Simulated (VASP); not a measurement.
# KMgF3: phonons from a supercell

Aim: the phonon dispersion and thermal properties of KMgF3. The start is a cell from a database of measured crystal structures.

Calculated with VASP 6.6.1; PBEsol; plane waves and PAW (K_pv, Mg, F).

## (1) Set-up

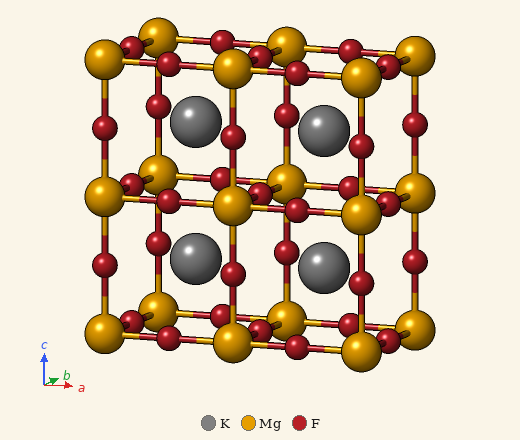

The starting structure, seen slightly off an axis (potassium grey, magnesium orange, fluorine red). 2×1×2 cells are drawn. Some periodic images of atoms are drawn too.

As a file:

```cif
data_structure
_symmetry_space_group_name_H-M 'P 1'
_symmetry_Int_Tables_number 1
_cell_length_a 3.9859
_cell_length_b 3.9859
_cell_length_c 3.9859
_cell_angle_alpha 90.000
_cell_angle_beta 90.000
_cell_angle_gamma 90.000
_cell_volume 63.33
loop_
_atom_site_label
_atom_site_type_symbol
_atom_site_fract_x
_atom_site_fract_y
_atom_site_fract_z
_atom_site_occupancy
K1 K 0.50000 0.50000 0.50000 1
Mg2 Mg 0.00000 0.00000 0.00000 1
F3 F 0.00000 0.00000 0.50000 1
F4 F 0.00000 0.50000 0.00000 1
F5 F 0.50000 0.00000 0.00000 1
```

## (2) Relax the host

First cell and atoms are relaxed at a raised cutoff, so that later runs start from this functional's own cell.

Input file INCAR:

```
SYSTEM = KMgF3
PREC = Accurate
ENCUT = 520
EDIFF = 1E-06
NELM = 120
ISMEAR = 0
SIGMA = 0.05
LREAL = .FALSE.
ALGO = Normal
GGA = PS
NBANDS = 21
LORBIT = 11
LWAVE = .FALSE.
LCHARG = .FALSE.
KPAR = 4
IBRION = 2
NSW = 40
ISIF = 3
EDIFFG = -0.02
POTIM = 0.4
```

Input file POSCAR:

```
KMgF3
1.0
    3.9859000000      0.0000000000      0.0000000000
    0.0000000000      3.9859000000      0.0000000000
    0.0000000000      0.0000000000      3.9859000000
K Mg F
1 1 3
Direct
    0.5000000000      0.5000000000      0.5000000000
    0.0000000000      0.0000000000      0.0000000000
    0.0000000000      0.0000000000      0.5000000000
    0.0000000000      0.5000000000      0.0000000000
    0.5000000000      0.0000000000      0.0000000000
```

Input file KPOINTS:

```
Automatic mesh
0
Gamma
5 5 5
0 0 0
```

The projector-augmented-wave data sets are K_pv, Mg and F (PBE family, release 64).

Launch:

```
mpirun -np 4 vasp_std
```

What it wrote:

```text
[banner, memory and clock lines left out]
running    4 mpi-ranks, on    1 nodes
 distrk:  each k-point on    1 cores,    4 groups
 distr:  one band on    1 cores,    1 groups

 POSCAR found type information on POSCAR K MgF
 POSCAR found :  3 types and       5 ions
|                                                                             |
|               ----> ADVICE to this user running VASP <----                  |
|                                                                             |
|     You enforced a specific xc type in the INCAR file but a different       |
|     [... a line on the potential file left out ...]
|     I HOPE YOU KNOW WHAT YOU ARE DOING!                                     |
|                                                                             |

 LDA part: xc-table for (Slater+PW92), standard interpolation
 POSCAR, INCAR and KPOINTS ok, starting setup
 FFT: planning ... GRIDC
 FFT: planning ... GRID_SOFT
 FFT: planning ... GRID
 WAVECAR not read
 entering main loop
       N       E                     dE             d eps       ncg     rms          rms(c)
DAV:   1     0.225659560146E+03    0.22566E+03   -0.15485E+04   420   0.137E+03
DAV:   2    -0.135860596843E+02   -0.23925E+03   -0.22966E+03   541   0.335E+02
DAV:   3    -0.269428139490E+02   -0.13357E+02   -0.13333E+02   510   0.831E+01
DAV:   4    -0.270430004255E+02   -0.10019E+00   -0.10018E+00   460   0.789E+00
DAV:   5    -0.270436667579E+02   -0.66633E-03   -0.66633E-03   511   0.617E-01    0.809E+00
DAV:   6    -0.252002060938E+02    0.18435E+01   -0.68649E+00   483   0.199E+01    0.364E+00
DAV:   7    -0.251867791761E+02    0.13427E-01   -0.24370E-01   478   0.307E+00    0.214E+00
DAV:   8    -0.251783070139E+02    0.84722E-02   -0.62466E-02   486   0.267E+00    0.346E-01
DAV:   9    -0.251769909404E+02    0.13161E-02   -0.11609E-02   540   0.793E-01    0.942E-02
DAV:  10    -0.251772887558E+02   -0.29782E-03   -0.78565E-04   440   0.210E-01    0.529E-02
DAV:  11    -0.251772650521E+02    0.23704E-04   -0.10213E-04   485   0.755E-02    0.199E-02
DAV:  12    -0.251772667986E+02   -0.17465E-05   -0.95770E-06   443   0.224E-02    0.321E-03
DAV:  13    -0.251772668373E+02   -0.38687E-07   -0.58585E-07   360   0.563E-03
   1 F= -.25177267E+02 E0= -.25177267E+02  d E =-.251773E+02
 curvature:   0.00 expect dE= 0.000E+00 dE for cont linesearch  0.000E+00
 trial: gam= 0.00000 g(F)=  0.000E+00 g(S)=  0.132E-02 ort = 0.000E+00 (trialstep = 0.100E+01)
 search vector abs. value=  0.132E-02
 bond charge predicted
       N       E                     dE             d eps       ncg     rms          rms(c)
DAV:   1    -0.251868243718E+02   -0.95576E-02   -0.15258E-01   465   0.330E+00    0.742E-01
DAV:   2    -0.251785163248E+02    0.83080E-02   -0.37193E-02   475   0.137E+00    0.108E-01
DAV:   3    -0.251782421995E+02    0.27413E-03   -0.51727E-04   440   0.195E-01    0.609E-02
DAV:   4    -0.251781311924E+02    0.11101E-03   -0.13453E-04   475   0.103E-01    0.230E-02
DAV:   5    -0.251781263074E+02    0.48851E-05   -0.13124E-05   478   0.254E-02    0.518E-03
DAV:   6    -0.251781254938E+02    0.81353E-06   -0.59747E-07   255   0.609E-03
   2 F= -.25178125E+02 E0= -.25178125E+02  d E =-.858657E-03
 trial-energy change:   -0.000859  1 .order   -0.000848   -0.001319   -0.000378
 step:   1.3676(harm=  1.4012)  dis= 0.00000  next Energy=   -25.178195 (dE=-0.929E-03)
 reached required accuracy - stopping structural energy minimisation
```

Wall time 15 s (4 MPI ranks of AMD EPYC 7R43, shared host); peak memory 0.61 GiB; 56 s of CPU time.

Lines that name or quote the potential files are left out of all logs, and their timing lines are given in words.

From OUTCAR (step 2):

```text
ion  position               nearest neighbor table
   1  0.500  0.500  0.500-   3 2.82   4 2.82   5 2.82   4 2.82   5 2.82   3 2.82   5 2.82   5 2.82
                             3 2.82   4 2.82   4 2.82   3 2.82   2 3.45   2 3.45   2 3.45   2 3.45
   2  0.000  0.000  0.000-   3 1.99   4 1.99   5 1.99   3 1.99   4 1.99   5 1.99   1 3.45   1 3.45
                             1 3.45   1 3.45   1 3.45   1 3.45   1 3.45   1 3.45
   3  0.000  0.000  0.500-   2 1.99   2 1.99   1 2.82   1 2.82   1 2.82   1 2.82
   4  0.000  0.500  0.000-   2 1.99   2 1.99   1 2.82   1 2.82   1 2.82   1 2.82
   5  0.500  0.000  0.000-   2 1.99   2 1.99   1 2.82   1 2.82   1 2.82   1 2.82

  LATTYP: Found a simple cubic cell.
 ALAT       =     3.9859000000

 Subroutine GETGRP returns: Found 48 space group operations
 (whereof 48 operations were pure point group operations)

The static configuration has the point symmetry O_h .

 Found     10 irreducible k-points:

   k-points           NKPTS =     10   k-points in BZ     NKDIM =     10   number of bands    NBANDS=     21

   dimension x,y,z NGX =    30 NGY =   30 NGZ =   30
   dimension x,y,z NGXF=    60 NGYF=   60 NGZF=   60

   ENCUT  =  520.0 eV  38.22 Ry    6.18 a.u.   7.41  7.41  7.41*2*pi/ulx,y,z

   NELECT =      30.0000    total number of electrons

 k-points in reciprocal lattice and weights: Automatic mesh
   0.00000000  0.00000000  0.00000000       0.008
   0.20000000  0.00000000  0.00000000       0.048
   0.40000000  0.00000000  0.00000000       0.048
   0.20000000  0.20000000  0.00000000       0.096
   0.40000000  0.20000000  0.00000000       0.192
   0.40000000  0.40000000  0.00000000       0.096
   0.20000000  0.20000000  0.20000000       0.064
   0.40000000  0.20000000  0.20000000       0.192
   0.40000000  0.40000000  0.20000000       0.192
   0.40000000  0.40000000  0.40000000       0.064

 average (electrostatic) potential at core
       1 -12.3674       2 -39.2982       3 -78.6856       4 -78.6856       5 -78.6856

 E-fermi :  -2.7342

 k-point     1 :       0.0000    0.0000    0.0000
  band No.  band energies     occupation
    ...
     11      -3.5954      2.00000
     12      -3.5954      2.00000
     13      -3.2980      2.00000
     14      -3.2980      2.00000
     15      -3.2980      2.00000
     16       4.1051      0.00000
     17       6.9757      0.00000
     18       6.9757      0.00000
     19       9.2556      0.00000
     20       9.2556      0.00000
    ...

 k-point     2 :       0.2000    0.0000    0.0000
  band No.  band energies     occupation
    ...
     11      -3.6750      2.00000
     12      -3.6750      2.00000
     13      -3.6646      2.00000
     14      -3.3712      2.00000
     15      -3.3712      2.00000
     16       4.7902      0.00000
     17       7.3298      0.00000
     18       7.3806      0.00000
     19       9.4618      0.00000
     20       9.4681      0.00000
    ...

 k-point     3 :       0.4000    0.0000    0.0000
  band No.  band energies     occupation
    ...
     11      -3.8212      2.00000
     12      -3.8136      2.00000
     13      -3.8136      2.00000
     14      -3.4843      2.00000
     15      -3.4843      2.00000
     16       6.3238      0.00000
     17       7.6387      0.00000
     18       7.9496      0.00000
     19       9.8195      0.00000
     20       9.8195      0.00000
    ...

  Total        0.0683247      0.0683247      0.0683247      0.0000000      0.0000000     -0.0000000
  in kB        1.7191415      1.7191415      1.7191415      0.0000000      0.0000000     -0.0000000
  external PRESSURE =       1.7191415 kB  Pullay stress =       0.0000000 kB

  energy-cutoff  :      520.00
  volume of cell :       63.68
      direct lattice vectors                 reciprocal lattice vectors
     3.993242219 -0.000000000 -0.000000000     0.250423076  0.000000000  0.000000000
    -0.000000000  3.993242219 -0.000000000     0.000000000  0.250423076 -0.000000000
    -0.000000000  0.000000000  3.993242219     0.000000000  0.000000000  0.250423076

 POSITION                                       TOTAL-FORCE (eV/Angst)
 -----------------------------------------------------------------------------------
      1.99662      1.99662      1.99662         0.000000      0.000000      0.000000
      0.00000      0.00000      0.00000        -0.000000     -0.000000      0.000000
     -0.00000      0.00000      1.99662        -0.000000      0.000000      0.000000
     -0.00000      1.99662     -0.00000        -0.000000     -0.000000      0.000000
      1.99662     -0.00000     -0.00000        -0.000000     -0.000000      0.000000
 -----------------------------------------------------------------------------------
    total drift:                                0.000000     -0.000000      0.000000

  FREE ENERGIE OF THE ION-ELECTRON SYSTEM (eV)
  ---------------------------------------------------
  free  energy   TOTEN  =       -25.1781254938 eV

  energy  without entropy=      -25.1781254938  energy(sigma->0) =      -25.17812549

 reached required accuracy - stopping structural energy minimisation

 total charge
# of ion       s       p       d       tot
------------------------------------------
    1        0.069   6.118   0.085   6.272
    2        0.127   0.161   0.079   0.366
    3        1.728   4.394   0.000   6.122
    4        1.728   4.394   0.000   6.122
    5        1.728   4.394   0.000   6.122
--------------------------------------------------
tot          5.380  19.461   0.163  25.004

[... 3 further parts left out ...]
```

The gap is read on the k-mesh alone, so it is an upper bound where the band edges lie off the mesh. The PAW data sets were made with PBE, which is usual practice but a small mismatch for other functionals. The run keeps the 48 symmetry operations of its start, so it cannot find a distortion of lower symmetry.

Step by step:

| step | energy less that of the first step (eV) | largest force (eV/Å) | pressure (GPa) | volume (Å³) |
| --- | --- | --- | --- | --- |
| 1 | 0.0000 | 0.0000 | 0.60 | 63.33 |
| 2 | -0.0009 | 0.0000 | 0.17 | 63.68 |

| conventional cell, symmetrised | before | after | change |
| --- | --- | --- | --- |
| a (Å) | 3.986 | 3.993 | +0.2 % |
| b (Å) | 3.986 | 3.993 | +0.2 % |
| c (Å) | 3.986 | 3.993 | +0.2 % |
| volume (Å³/atom) | 12.67 | 12.74 | +0.6 % |

The relaxed structure:

```
K Mg F
1.0
     3.99324    0.00000    0.00000
     0.00000    3.99324    0.00000
     0.00000    0.00000    3.99324
K Mg F
1 1 3
Direct
  0.50000 0.50000 0.50000
  0.00000 0.00000 0.00000
  0.00000 0.00000 0.50000
  0.00000 0.50000 0.00000
  0.50000 0.00000 0.00000
```

A gap read on the k-mesh alone can miss the band edges.

This step gave:

- electronic cycles: 19
- electrons: 30
- free energy (TOTEN): -25.18 eV
- Fermi energy: -2.734 eV
- pressure: 0.1719 GPa
- metallic: no
- gap on the k-mesh: 7.138 eV
- least direct gap on the k-mesh: 7.403 eV

The run ended after 2 ionic steps, 0.001 eV below its first step, once forces and stress met EDIFFG = -0.02.

[end of part 1 of 4]

[Lines on the potential files, build, host, timing and source positions are cut from VASP's logs without a mark.]

[Logs are printed without paths, hosts, clocks, repeated set-up lines and the standing remarks that a program may print on its own settings, such as how far it seeks lower states.]

[Hosts, paths, dates, database ids (printed as entryN), source tags and the programs' standing remarks are cut or masked in the printed files.]

[Runs that stopped without an error message from VASP are left out.]
